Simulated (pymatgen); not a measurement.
# Powder pattern of RuSe₂

RuSe₂, cubic, space group Pa3̄ (No. 205), a = 5.934 Å. This is a computed pattern, not a measured one: kinematic X-ray intensities for Cu Kα radiation (1.5418 Å) from 5° to 80°, with B factors of 0.5 to 0.7 Å² and neutral spherical atoms. Lines under 0.5 % of the strongest are left out.

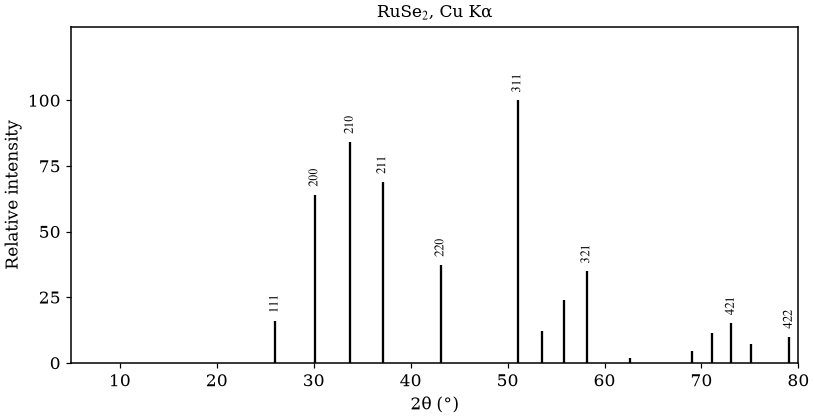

The highest line, (311), stands at 2θ = 51.05° (d = 1.789 Å). The next strongest, (210) at 33.78°, reaches 84 % of it. Towards low angles the pattern ends with (111) at 26.01°, from planes 3.426 Å apart. In a cubic cell a = d√(h² + k² + l²); (321) at 58.17° has d = 1.5858 Å and so gives a = 1.5858 × √14 = 5.934 Å.

The nine strongest lines:

| 2θ (°) | d (Å) | hkl | planes | relative intensity |
| --- | --- | --- | --- | --- |
| 26.01 | 3.426 | 111 | 8 | 16 |
| 30.12 | 2.967 | 200 | 6 | 64 |
| 33.78 | 2.654 | 210 | 12 | 84 |
| 37.11 | 2.422 | 211 | 24 | 69 |
| 43.12 | 2.098 | 220 | 12 | 37 |
| 51.05 | 1.789 | 311 | 24 | 100 |
| 55.87 | 1.646 | 302 | 12 | 24 |
| 58.17 | 1.586 | 321 | 48 | 35 |
| 73.08 | 1.295 | 421 | 48 | 15 |

Cost of the run (pymatgen, X-ray powder pattern, RuSe2): 1.7 s of wall time on 1 thread of Arm Neoverse V1, shared host.
